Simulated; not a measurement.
## How CoPdO2 absorbs and reflects light

What colour and refractive index does CoPdO2 have at this level of theory?

Main program and level: unnamed code; DFT, PBE, plane-wave PAW, default files, scalar-relativistic, independent-particle optical response without local fields.

## 1. Starting point

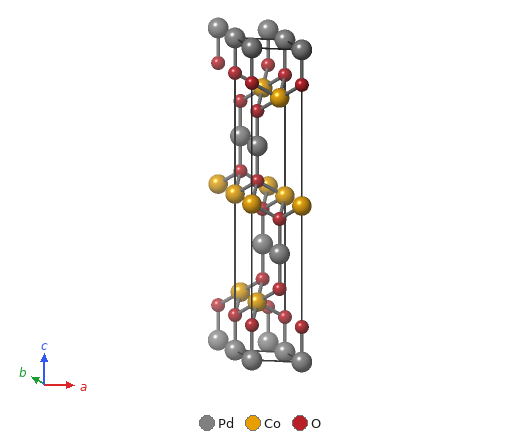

The starting structure, seen slightly off an axis (palladium grey, cobalt orange, oxygen red). 1×2×1 cells are drawn. This picture shows the conventional cell, with its axes. Some periodic images of atoms are drawn too.

## 2. Spectrum

With the density converged, the vertical transitions are summed over the zone.

input.yaml

```yaml
crystal:
  lattice:
    - [1.4224995077, 0.8212804737, 5.96]
    - [-1.4224995077, 0.8212804737, 5.96]
    - [0.0, -1.6425609474, 5.96]
  atoms:
    - { symbol: Pd, position: [0.0, 0.0, 0.0] }
    - { symbol: Co, position: [0.5, 0.5, 0.5] }
    - { symbol: O, position: [0.88785, 0.88785, 0.88785] }
    - { symbol: O, position: [0.11215, 0.11215, 0.11215] }
kpoints:
  mp_grid: { grid: [9, 9, 9] }
scf:
  occupations: { method: fermi_dirac, width: 0.05 }
hamiltonian:
  xc: pbe
  pseudopotentials: { kind: paw }
output:
  optics:
    e_range: [0, 20]
    de: 0.05
    sigma: 0.15
    nscf_kmesh: { grid: [10, 10, 10] }
    bands: { spectra_wanted_up_to: 20 }
```

Launch:

```sh
> dft run input.yaml --threads 4 --pin off --max-ram 8192MiB --backend cpu --events-out ev --progress --plain --runs-dir out
```

Numbers of over 12 decimals in the logs are rounded to 6 here.

The program printed:

```text
basis.fft_grid_basis auto: the FFT boxes are laid along the combinations [[1, 0, -1], [0, 1, -1], [0, 0, 1]] of the cell's own vectors, 2.845, 2.845 and 6.182 Å long. The dense box has 20×20×45 points. Along the cell's own vectors, as sized, it would have 45×45×45, 5.06 times as many. Of the 12 symmetry operations that the crystal satisfies within crystal.symmetry.tolerance (time reversal apart; of a slab, those that [...]
Engine: dft, x86_64-unknown-linux-gnu
Pseudopotentials: kind: paw
Pseudopotential: Pd, paw, valence charge 18, recommended cutoff 420 eV (normal), Pd.paw
Pseudopotential: Co, paw, valence charge 17, recommended cutoff 420 eV (normal), Co.paw
Pseudopotential: O, paw, valence charge 6, recommended cutoff 420 eV (normal), O.paw
Functional definition: PBE
  parameter kappa = 0.804
  parameter beta = 0.066725
  exchange = pbe_x(kappa = kappa, mu = beta*pi^2/3)
  correlation = pbe_c(beta = beta)
Crystal: 4 atoms, lattice volume = 41.777 Å³
Basis set: ecut = 420 eV, 829 PW (Γ), FFT grids on a1−a3, a2−a3, a3
Bands: 29, of which v1, the nominal top of the filled ones, is band 24 counted from 1 (23 counted from 0)
Symmetry: 12 space group operations
Space group: R-3m (ITA 166), of the structure as read, at distance tolerance 3.5e-5 Å
k-points: 85 of 729
Non-local potential: Pd, projectors of the file, l = 0: 2, l = 1: 2, l = 2: 2, l = 3: 1
Non-local potential: Co, projectors of the file, l = 0: 3, l = 1: 2, l = 2: 3, l = 3: 1
Non-local potential: O, projectors of the file, l = 0: 2, l = 1: 2, l = 2: 1
PAW form: soft (Blöchl's): semilocal exchange-correlation on the pseudo side does not see the compensation charge
PAW one-centre angular grid: Pd, 590 points (default); XC on 64 Gauss nodes
PAW one-centre angular grid: Co, 590 points (default); XC on 64 Gauss nodes
PAW one-centre angular grid: O, 110 points (default); XC on 64 Gauss nodes
Initial density: superposition of atomic densities (neutral atoms: chi_scale 0, normalization atom), corrected by the library's trained network
Initial wavefunctions: pseudopotential atomic-orbital guess
Functional: x = pbe(κ = 0.804, μ = 0.219515), c = pbe(β = 0.066725)
SCF iter   1: F=—  HF=-13232.315360 eV  |F-HF|=—  |Δ(HF+E_count)|=         —  Δρ=1.05e-2  dr2=6.90e-2  ethr=1.77e-3  ⟨swp⟩=6.2  Hψ=9905  notcnv=0
preconditioner: auto → Kerker (q_TF=auto, 2.782 Å⁻¹)  [metal: Δε(μ)=0.033 eV  Ē_g=10.510 eV  σ=0.050 eV  W_gap=0.16  n_scr=16 (ndim 8)  ℏωp=32.0 eV  f_vac=0.008  D(μ)=1.03/eV (n_scr^D=4)]
SCF iter   2: F=—  HF=-13232.312464 eV  |F-HF|=—  |Δ(HF+E_count)|=   2.90e-3  Δρ=4.52e-3  dr2=2.08e-2  ethr=1.47e-4  ⟨swp⟩=2.0  Hψ=3312  notcnv=0
SCF iter   3: F=—  HF=-13232.310933 eV  |F-HF|=—  |Δ(HF+E_count)|=   1.53e-3  Δρ=1.16e-3  dr2=3.17e-3  ethr=4.43e-5  ⟨swp⟩=1.0  Hψ=2451  notcnv=0
SCF iter   4: F=—  HF=-13232.310564 eV  |F-HF|=—  |Δ(HF+E_count)|=   3.69e-4  Δρ=6.50e-4  dr2=3.09e-4  ethr=6.75e-6  ⟨swp⟩=1.0  Hψ=2451  notcnv=0
SCF iter   5: F=—  HF=-13232.310485 eV  |F-HF|=—  |Δ(HF+E_count)|=   7.87e-5  Δρ=3.03e-4  dr2=4.13e-5  ethr=6.58e-7  ⟨swp⟩=2.7  Hψ=4127  notcnv=0
SCF iter   6: F=—  HF=-13232.310477 eV  |F-HF|=—  |Δ(HF+E_count)|=   8.34e-6  Δρ=8.42e-5  dr2=5.83e-6  ethr=8.79e-8  ⟨swp⟩=2.0  Hψ=3095  notcnv=0
SCF iter   7: F=—  HF=-13232.310475 eV  |F-HF|=—  |Δ(HF+E_count)|=   1.40e-6  Δρ=3.26e-5  dr2=3.34e-7  ethr=1.24e-8  ⟨swp⟩=2.0  Hψ=3570  notcnv=0
SCF iter   8: F=—  HF=-13232.310481 eV  |F-HF|=—  |Δ(HF+E_count)|=   5.64e-6  Δρ=9.04e-6  dr2=3.22e-8  ethr=7.10e-10  ⟨swp⟩=2.2  Hψ=4095  notcnv=0
SCF iter   9: F=—  HF=-13232.310481 eV  |F-HF|=—  |Δ(HF+E_count)|=   1.78e-8  Δρ=3.64e-6  dr2=2.33e-9  ethr=6.85e-11  ⟨swp⟩=2.6  Hψ=3956  notcnv=0
SCF iter  10: F=—  HF=-13232.310481 eV  |F-HF|=—  |Δ(HF+E_count)|=  6.71e-10  Δρ=1.06e-6  dr2=3.49e-10  ethr=4.96e-12  ⟨swp⟩=2.2  Hψ=3865  notcnv=0
SCF iter  11: F=—  HF=-13232.310481 eV  |F-HF|=—  |Δ(HF+E_count)|=  2.87e-10  Δρ=3.55e-7  dr2=6.56e-11  ethr=1.00e-12  ⟨swp⟩=2.2  Hψ=3179  notcnv=0
SCF iter  12: F=—  HF=-13232.310481 eV  |F-HF|=—  |Δ(HF+E_count)|=  3.27e-11  Δρ=2.35e-7  dr2=2.21e-11  ethr=1.00e-12  ⟨swp⟩=1.0  Hψ=2451  notcnv=0
SCF iter  13: F=-13232.310481 eV  HF=-13232.310481 eV  |F-HF|=0.00e0  |Δ(HF+E_count)|=    0.00e0  Δρ=6.82e-8  dr2=2.37e-12  ethr=1.00e-12  ⟨swp⟩=2.6  Hψ=4987  notcnv=0
SCF 1 converged in 13 iterations: F = -13232.310481 eV  dr2 = 2.37e-12
  greatest PAW one-centre occupation: 1.000 electrons in one spin orbital (limit 2), on the Co atom at site 1 (counted from 0), in its partial waves of l = 1
NSCF: frozen V_eff on 116 k-points
WARN: output.optics: on 4 of the rows wanted, those up to 20.000 eV, the energy-loss function is not bounded in the bands left out, and is left empty along some axis. In full: what the bands over the 51 summed would add to eps1, eps2 and the energy-loss function is held between a lower and an upper bound (6 Lanczos steps). eps1, eps2 and their loss function (loss_summed_bands) are given on every row as the summed ban [...]
SCF converged after 13 iterations
Free energy (F): -13232.310481 eV
Harris-Foulkes:  -13232.310481 eV  (|F-HF|=0.00e0)
Internal energy: -13232.301135 eV  (E = F + TS)
E sigma→0 (E₀):  -13232.305808 eV
Entropy (-TS):   -0.009346 eV (-2.337 meV/atom)
Fermi energy:    14.668432 eV
--- Per-component energies (eV) ---
  E_band       = -503.778131
  E_kinetic    = 1312.316524
  E_local      = -6054.727324  (includes V_loc(G=0)·N_el)
  E_nonlocal   = 768.502914
  E_hartree    = 2477.538466
  E_xc         = -472.895524
  E_vxc        = -602.146448  (∫ρ·V_xc dr)
  E_paw        = -5578.363021  (= ΣΔE_a)
  E_vpaw       = -882.805636  (= ΣTr[D̂ρ^β])
  E_aug_tail   = 0.004960  (compensation charges beyond the density's cutoff)
  E_ewald      = -5684.678129
  E_smearing   = -0.009346  (= −TS)
  E_closure    = 0.000000  (closes the sum)
  Σ components = -13232.310481   (vs F -13232.310481, Δ=0.00e0)
--- Band table (eV; the first three rows and the last of 85) ---
  k-point 0: bands = [... 20 lower, 12.8496, 13.1106, 13.1106, 13.5468, 16.6085, 16.6085, 17.4012, 20.9275, ... 1 higher]
  k-point 1: bands = [... 20 lower, 12.8487, 13.2383, 13.4173, 13.6020, 16.3213, 16.5086, 17.6032, 21.5285, ... 1 higher]
  k-point 2: bands = [... 20 lower, 12.8493, 13.3498, 13.7703, 13.8200, 15.8721, 16.3074, 17.9299, 22.8635, ... 1 higher]
  k-point 84: bands = [... 20 lower, 13.0386, 13.5674, 13.8405, 14.1225, 15.9961, 16.2549, 18.6590, 20.4328, ... 1 higher]
```

Elapsed: 74 s, on 4 threads of AMD EPYC 9R45, shared host; peak memory 1.6 GiB; 4.8 min of CPU time.

This run has no spin polarisation, although Co can carry a moment.

Read-outs, printed or worked out from the files:

| Quantity | Value |
| --- | --- |
| main peak of the optical conductivity above 1 eV, first axis | 19.15 eV |
| Drude plasma energy, first axis | 4.173 eV |
| bands summed | 51 |
| spectra valid up to | 33.47 eV |
| program's estimate of the k-sum error in Im epsilon | 0.09 % |
| electrons in the f-sum | 24.04 |

The Im ε has structure finer than the step of the table below, so its rows give means over 2 eV, whole bins alone (the curve runs from 0.3 to 20 eV). Peaks (eV: height): E ∥ x or y 0.9: 31.6; E ∥ z 1.1: 47.3, 3.2: 20.9.

Table of Im ε by photon energy; means over each step:

| photon energy (eV) | E ∥ x or y | E ∥ z |
| --- | --- | --- |
| 2 | 14.8 | 18.2 |
| 4 | 6.95 | 8.65 |
| 6 | 5.13 | 5.63 |
| 8 | 1.45 | 3.26 |
| 10 | 1.06 | 1.81 |
| 12 | 1.29 | 1.62 |
| 14 | 2.27 | 2.26 |
| 16 | 2.53 | 2.07 |
| 18 | 2.23 | 1.68 |

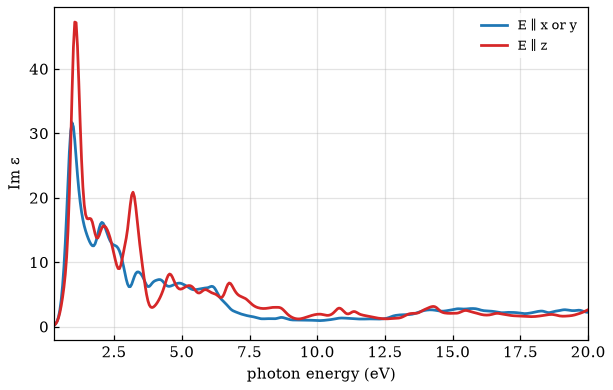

Im ε against photon energy.

Re ε against photon energy:

| photon energy (eV) | E ∥ x or y | E ∥ z |
| --- | --- | --- |
| 2 | 3.13 | 6.91 |
| 4 | 1.13 | 0.739 |
| 6 | -0.860 | 0.363 |
| 8 | -0.206 | -0.446 |
| 10 | 1.16 | 1.02 |
| 12 | 1.84 | 0.635 |
| 14 | 2.19 | 1.86 |
| 16 | 0.898 | 0.517 |
| 18 | 1.14 | 0.926 |
| 20 | 0.203 | 1.06 |

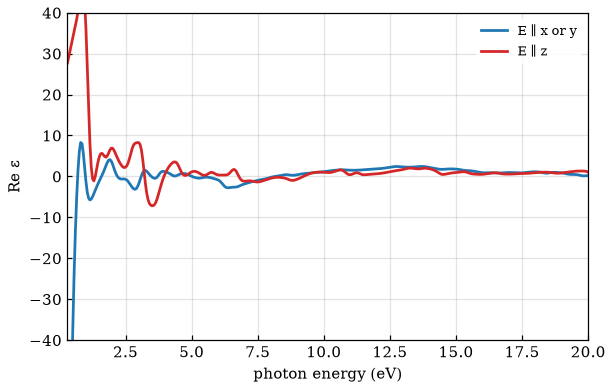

Re ε, plotted against photon energy. Below 1 eV the curve runs off the scale.

Values under 1 per cm are given as 1. Absorption coefficient against photon energy:

| photon energy (eV) | E ∥ x or y (1/cm) | E ∥ z (1/cm) |
| --- | --- | --- |
| 2.00 | 5.2e5 | 4.4e5 |
| 4.00 | 7.0e5 | 4.6e5 |
| 6.00 | 1.1e6 | 9.8e5 |
| 8.00 | 6.8e5 | 1.0e6 |
| 10.00 | 4.1e5 | 7.7e5 |
| 12.00 | 5.1e5 | 8.6e5 |
| 14.00 | 1.1e6 | 1.2e6 |
| 16.00 | 1.6e6 | 1.4e6 |
| 18.00 | 1.5e6 | 1.2e6 |
| 20.00 | 2.0e6 | 1.9e6 |

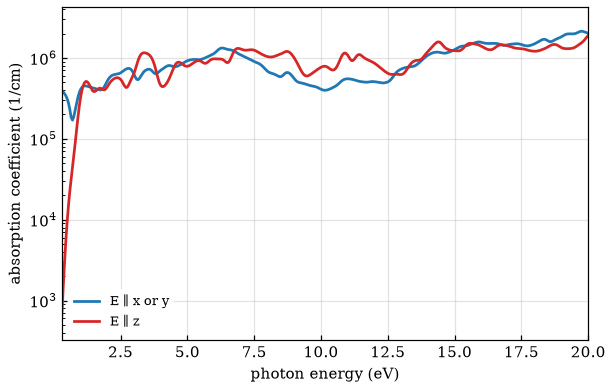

Absorption coefficient against photon energy.

The reflectivity at normal incidence has structure finer than the step of the table below, so its rows give means over 1 eV, whole bins alone (the curve runs from 0.3 to 20 eV). Peaks (eV: height): E ∥ x or y 1.1: 61.8, 2.8: 49.8, 6.8: 49.1; E ∥ z 1.1: 63.1, 3.6: 62.3, 4.7: 36.2, 7.0: 37.9, 8.8: 33.5, 10.9: 18.5, 14.4: 19.4.

The reflectivity at normal incidence by photon energy; means over each step:

| photon energy (eV) | E ∥ x or y (%) | E ∥ z (%) |
| --- | --- | --- |
| 1 | 60.0 | 56.6 |
| 2 | 46.6 | 44.5 |
| 3 | 42.2 | 46.0 |
| 4 | 34.8 | 37.2 |
| 5 | 34.3 | 32.6 |
| 6 | 39.5 | 29.4 |
| 7 | 44.3 | 34.7 |
| 8 | 23.0 | 29.4 |
| 9 | 9.46 | 24.2 |
| 10 | 4.38 | 10.1 |
| 11 | 5.81 | 14.9 |
| 12 | 5.88 | 10.5 |
| 13 | 9.21 | 7.30 |
| 14 | 12.7 | 14.7 |
| 15 | 14.0 | 13.9 |
| 16 | 15.8 | 14.1 |
| 17 | 13.7 | 12.7 |
| 18 | 13.3 | 9.81 |
| 19 | 16.0 | 10.3 |

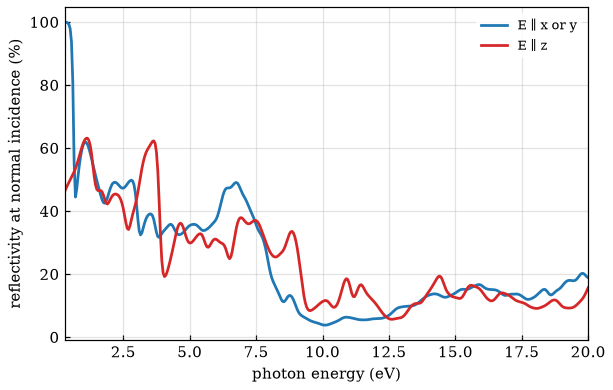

Reflectivity at normal incidence, plotted against photon energy.

Table of refractive index n and extinction k by photon energy:

| photon energy (eV) | n, E ∥ x or y | k, E ∥ x or y | n, E ∥ z | k, E ∥ z |
| --- | --- | --- | --- | --- |
| 2.5 | 2.45 | 2.58 | 2.62 | 2.14 |
| 5.0 | 1.83 | 1.82 | 1.88 | 1.56 |
| 7.5 | 0.682 | 1.19 | 1.16 | 1.64 |
| 10.0 | 1.15 | 0.405 | 1.26 | 0.757 |
| 12.5 | 1.55 | 0.399 | 1.18 | 0.510 |
| 15.0 | 1.58 | 0.833 | 1.27 | 0.810 |
| 17.5 | 1.25 | 0.827 | 1.12 | 0.734 |
| 20.0 | 1.10 | 1.01 | 1.40 | 0.940 |

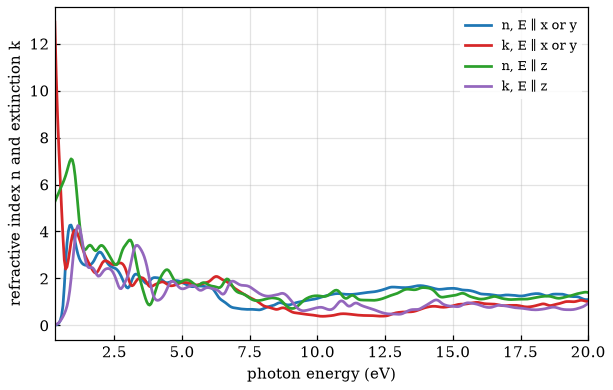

Refractive index n and extinction k against photon energy.

At chosen wavelengths:

| wavelength (nm) | n xy | k xy | R (%) xy | 1/α xy | n z | k z | R (%) z | 1/α z |
| --- | --- | --- | --- | --- | --- | --- | --- | --- |
| 1064 | 2.99 | 3.824 | 60.8 | 22 nm | 4.93 | 4.240 | 62.9 | 20 nm |
| 800 | 2.56 | 2.665 | 48.2 | 24 nm | 3.39 | 2.461 | 46.5 | 26 nm |
| 633 | 3.12 | 2.458 | 45.8 | 20 nm | 3.37 | 2.116 | 42.8 | 24 nm |
| 532 | 2.54 | 2.661 | 48.2 | 16 nm | 2.93 | 2.401 | 44.8 | 18 nm |
| 450 | 2.08 | 2.650 | 49.6 | 14 nm | 3.06 | 1.571 | 35.4 | 23 nm |
| 405 | 1.68 | 1.842 | 36.5 | 17 nm | 3.63 | 2.394 | 46.6 | 13 nm |
| 248 | 1.83 | 1.823 | 35.4 | 11 nm | 1.88 | 1.558 | 29.9 | 13 nm |

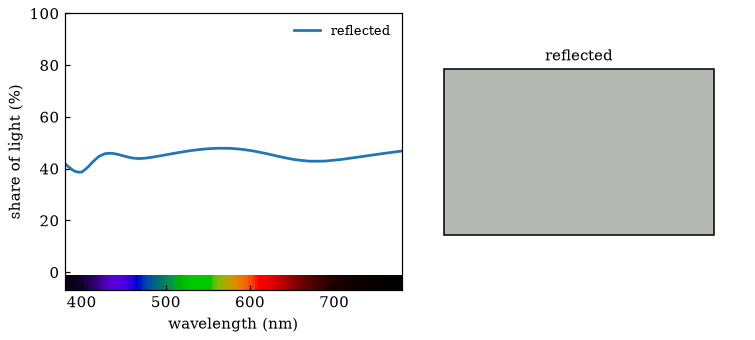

Light reflected across the visible range, with the colour that it makes of daylight (sRGB).

In reflection the computed colour is light grey: x = 0.315, y = 0.336, luminous reflectivity 47 %.

## 3. Outcome

```json
{
  "main peak of the optical conductivity above 1 eV, first axis": "19.2 eV",
  "Drude plasma energy, first axis": "4.17 eV"
}
```

At this level (PBE, independent particles) CoPdO2 is a metal with a Drude plasma energy of 4.2 eV along x, 4.2 eV along y and 0.5 eV along z; it reflects 49 % at 550 nm for E ∥ x. Along x the bare Drude plasma energy is 4.2 eV; Re ε first rises through zero at 0.69 eV, far lower, because interband transitions screen the carriers. Im ε is 12 there, so the loss peak at that energy is weak. In reflection the computed colour is light grey: x = 0.315, y = 0.336, luminous reflectivity 47 %. The carriers' part of the response depends strongly on the k-mesh. The run has no spin polarisation; magnetic order or correlation, untested here, could change the spectrum. The Fermi-Dirac width of 0.05 eV acts as an electron temperature of 580 K in the carriers' term.

[Logs are printed without paths, hosts, clocks, repeated set-up lines and the standing remarks that a program may print on its own settings, such as how far it seeks lower states.]

[Hosts, paths, dates, database ids (printed as entryN), source tags and the programs' standing remarks are cut or masked in the printed files.]
